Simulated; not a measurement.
# Relaxation around an Al interstitial in Al₂HgS₄

An Al interstitial in Al₂HgS₄, a crystal with space group Fd3̄m: charge state +1, in a supercell of 57 atoms. The atoms were relaxed with PBEsol.

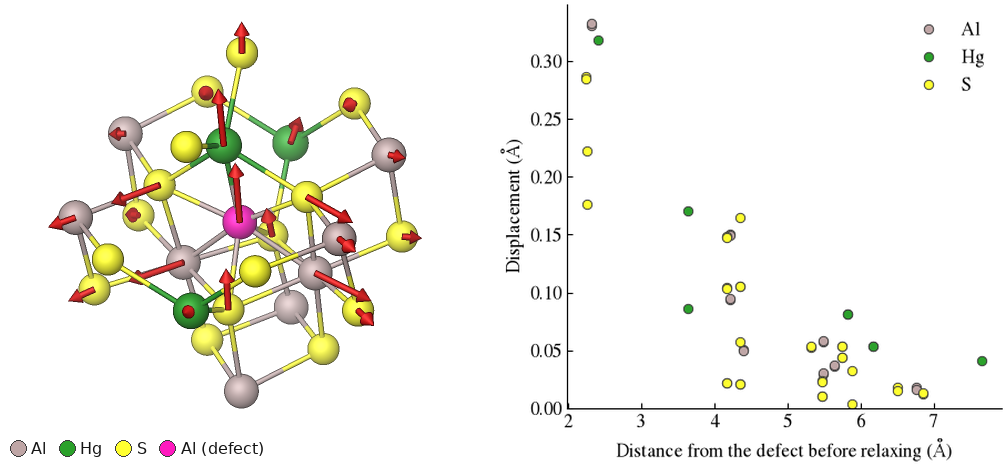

Left: the surroundings of the defect before relaxing, with arrows 5 times as long as the displacements. Right: how far each other atom moves.

The nearest neighbours of the Al atom are four S, two Al and one Hg. Their distance from it grows from 2.29 to 2.49 Å on average. Al itself leaves the site's centre by 0.33 Å. The largest displacement of another atom is 0.33 Å; beyond 5.1 Å, half the shortest distance between a defect and its periodic image, no atom moves by more than 0.09 Å.

Cost of the run (relaxation of atoms, PBEsol, Al17Hg8S32, 57 atoms, charge +1, k-mesh 1×1×1, cutoff 420 eV): 69 s of wall time on 4 threads of Arm Neoverse V2, shared host.
